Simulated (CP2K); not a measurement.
**AM1 run of C5H6 (2-methyl-1-buten-3-yne)**

What is the vertical electron affinity of C5H6 (2-methyl-1-buten-3-yne) at AM1? 

The calculation is run with CP2K 2026.2.

1 further run of the same task is left out (set aside as unsound or not needed).

**Measured values to compare with.**

NIST CCCBDB quotes, for the gas: dipole moment 0.51 D.

The runs below are set against these values where they give the same quantity.

**1. The structure to begin with**

C5H6 has 11 atoms, charge 0, and is taken as a singlet. As SMILES, `C#CC(=C)C`. The shape is that of a PBE0-D4/def2-TZVP optimisation.

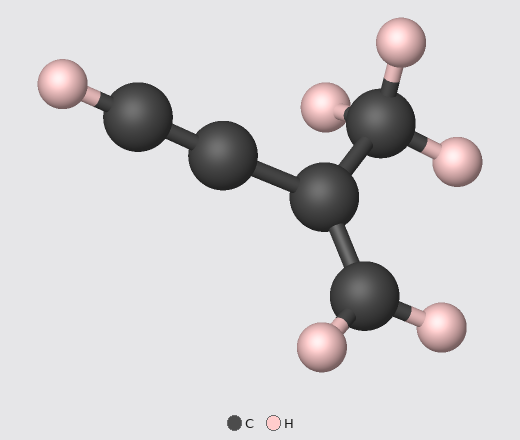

The structure, seen from a chosen angle (carbon dark grey, hydrogen pink).

**2. The energy at AM1**

Input file mol.inp:

```
&FORCE_EVAL
  METHOD Quickstep
  &DFT
    &QS
      METHOD AM1
      EPS_DEFAULT 1.0E-10
      &SE
        &COULOMB
          CUTOFF [angstrom] 50
          RC_RANGE [angstrom] 0
        &END COULOMB
        &EXCHANGE
          CUTOFF [angstrom] 50
          RC_RANGE [angstrom] 0
        &END EXCHANGE
      &END SE
    &END QS
    &POISSON
      PERIODIC NONE
      POISSON_SOLVER ANALYTIC
    &END POISSON
    # self-consistent field
    &SCF
      SCF_GUESS ATOMIC
      EPS_SCF 1.0E-07
      MAX_SCF 150
      &DIAGONALIZATION
        ALGORITHM STANDARD
      &END DIAGONALIZATION
      &MIXING
        METHOD DIRECT_P_MIXING
        ALPHA 0.4
      &END MIXING
    &END SCF
    # extra output
    &PRINT
      &MOMENTS
        PERIODIC F
        REFERENCE COM
        MAX_MOMENT 1
      &END MOMENTS
      &MO ON
        ENERGIES T
        OCCUPATION_NUMBERS T
        NDIGITS 6
        &EACH
          QS_SCF 0
        &END EACH
        ADD_LAST NUMERIC
      &END MO
      &HIRSHFELD OFF
      &END HIRSHFELD
    &END PRINT
  &END DFT
  # atoms, cell and kinds
  &SUBSYS
    &CELL
      ABC 13.7 14.7 12.5
      PERIODIC NONE
    &END CELL
    &COORD
      C     -1.345100     1.765600     1.023600
      C     -0.786700     0.836000     0.502900
      C     -0.073000    -0.237900    -0.105500
      C     -0.718400    -1.309500    -0.570900
      C      1.416500    -0.080200    -0.182900
      H     -1.852900     2.580700     1.482100
      H     -0.174900    -2.125300    -1.033200
      H     -1.795300    -1.393800    -0.500600
      H      1.842600     0.040200     0.816500
      H      1.678700     0.815000    -0.752400
      H      1.874100    -0.947800    -0.659100
    &END COORD
    &TOPOLOGY
      &CENTER_COORDINATES
      &END CENTER_COORDINATES
    &END TOPOLOGY
  &END SUBSYS
&END FORCE_EVAL

&GLOBAL
  PROJECT_NAME mol
  RUN_TYPE ENERGY
  PRINT_LEVEL MEDIUM
&END GLOBAL
```

On the command line:

```sh
$ OMP_NUM_THREADS=1 cp2k.psmp -i mol.inp -o mol.out
```

What it wrote (excerpt; [...] marks lines left out):

```text
CP2K| version string:                                       CP2K version 2026.2
[...]
 GLOBAL| Method name                                                        CP2K
[...]
 GLOBAL| Run type                                                         ENERGY
[...]
                             - Atoms:                                         11
[...]
                             - Spherical basis functions:                     26
[...]
 Number of electrons:                                                         26
[...]
     1 P_Mix/Diag. 0.40E+00    0.0     0.79223901       -18.1888056447 -1.82E+01
[...]
    16 DIIS/Diag.  0.11E-06    0.0     0.00000008       -26.4728057067 -9.95E-14
  *** SCF run converged in    16 steps ***
  Core-core repulsion energy [eV]:                           1742.17253016422637
  Core Hamiltonian energy [eV]:                             -1101.05315378454384
  Two-electron integral energy [eV]:                        -2722.96210845169026
  Electronic energy [eV]:                                   -2462.53420801038874
  Total energy [eV]:                                         -720.36167784616259
  Atomic reference energy [eV]:                               723.06612621212582
  Heat of formation [kcal/mol]:                                62.36606584344654
[...]
 SE_DIPOLE| Moment [Debye]         -0.26140064       0.06007232       0.05745613
 SE_DIPOLE| Derivative [a.u.]       0.00000000       0.00000000       0.00000000
 ENERGY| Total FORCE_EVAL ( QS ) energy [hartree]            -26.472805706740971
[...]
```

Wall time 0.24 s (1 thread of Arm Neoverse V2, shared host).

**3. The doublet anion, same level**

Input file run.inp:

```
&GLOBAL
    PROJECT run
    RUN_TYPE ENERGY
    PRINT_LEVEL MEDIUM
&END

&FORCE_EVAL
    METHOD Quickstep
    &DFT
        CHARGE -1
        MULTIPLICITY 2
        LSD T
        &QS
            METHOD AM1
            EPS_DEFAULT 1.0E-10
            &SE
                &COULOMB
                    CUTOFF [angstrom] 50
                    RC_RANGE [angstrom] 0
                &END
                &EXCHANGE
                    CUTOFF [angstrom] 50
                    RC_RANGE [angstrom] 0
                &END
            &END
        &END
        # no periodic images
        &POISSON
            PERIODIC NONE
            POISSON_SOLVER ANALYTIC
        &END
        &SCF
            SCF_GUESS ATOMIC
            EPS_SCF 1.0E-07
            MAX_SCF 30
            &OT ON
                MINIMIZER DIIS
                PRECONDITIONER FULL_ALL
            &END
            &OUTER_SCF
                EPS_SCF 1.0E-07
                MAX_SCF 10
            &END
        &END
        &PRINT
            &MOMENTS
                PERIODIC F
                REFERENCE COM
                MAX_MOMENT 1
            &END
            &MO_CUBES
                NLUMO 1
                NHOMO -1
                WRITE_CUBE F
            &END
            &HIRSHFELD OFF
            &END
        &END
    &END
    # structure
    &SUBSYS
        # box in angstrom
        &CELL
            ABC [angstrom] 13.7 14.7 12.5
            PERIODIC NONE
        &END
        &COORD
            C     -1.345100     1.765600     1.023600
            C     -0.786700     0.836000     0.502900
            C     -0.073000    -0.237900    -0.105500
            C     -0.718400    -1.309500    -0.570900
            C      1.416500    -0.080200    -0.182900
            H     -1.852900     2.580700     1.482100
            H     -0.174900    -2.125300    -1.033200
            H     -1.795300    -1.393800    -0.500600
            H      1.842600     0.040200     0.816500
            H      1.678700     0.815000    -0.752400
            H      1.874100    -0.947800    -0.659100
        &END
        &TOPOLOGY
            &CENTER_COORDINATES
            &END
        &END
    &END
&END
```

On the command line:

```sh
$ OMP_NUM_THREADS=1 cp2k.psmp run.inp > run.out
```

What it wrote (excerpt; [...] marks lines left out):

```text
CP2K| version string:                                       CP2K version 2026.2
[...]
 GLOBAL| Method name                                                        CP2K
[...]
 GLOBAL| Run type                                                         ENERGY
[...]
                             - Atoms:                                         11
[...]
                             - Spherical basis functions:                     26
[...]
 Number of electrons:                                                         14
[...]
     1 OT DIIS     0.15E+00    0.0     0.20327025       -20.1449862994 -2.01E+01
[...]
    13 OT DIIS     0.15E+00    0.0     0.00000004       -26.4695749952 -6.50E-12
  *** SCF run converged in    13 steps ***
  Core-core repulsion energy [eV]:                           1742.17253016422637
  Core Hamiltonian energy [eV]:                             -1127.66675369880795
  Two-electron integral energy [eV]:                        -2669.55908436201616
  Electronic energy [eV]:                                   -2462.44629587981626
  Total energy [eV]:                                         -720.27376571558978
  Atomic reference energy [eV]:                               723.06612621212582
  Heat of formation [kcal/mol]:                                64.39336789614903
[...]
 SE_DIPOLE| Moment [Debye]         -1.68116513      -0.66105996      -0.15278329
 SE_DIPOLE| Derivative [a.u.]       0.00000000       0.00000000       0.00000000
 *** WARNING in qs_scf_post_se.F:140 :: Printing of MO cube files not ***
 *** implemented for Semi-Empirical method.                           ***
 ENERGY| Total FORCE_EVAL ( QS ) energy [hartree]            -26.469574995247712
[...]
```

Run time: 1.1 s. Hardware: 1 thread of Arm Neoverse V2, shared host.

**4. Results**

Level: AM1.

```
                                         quantity          value
                       singlet C5H6: total energy   -26.47281 Eh
                      singlet C5H6: dipole moment         0.27 D
                        singlet C5H6: HOMO energy       -9.62 eV
                  singlet C5H6: heat of formation  62.4 kcal/mol
                      doublet anion: total energy   -26.46957 Eh
                 doublet anion: heat of formation  64.4 kcal/mol
vertical electron affinity (to the doublet anion)      -0.088 eV
```

The anion lies 0.09 eV (8.5 kJ/mol) above the neutral: the electron isn't bound at this level. The measured dipole moment is 0.51 D (NIST CCCBDB); the computed value is 0.24 D (46 %) too low.
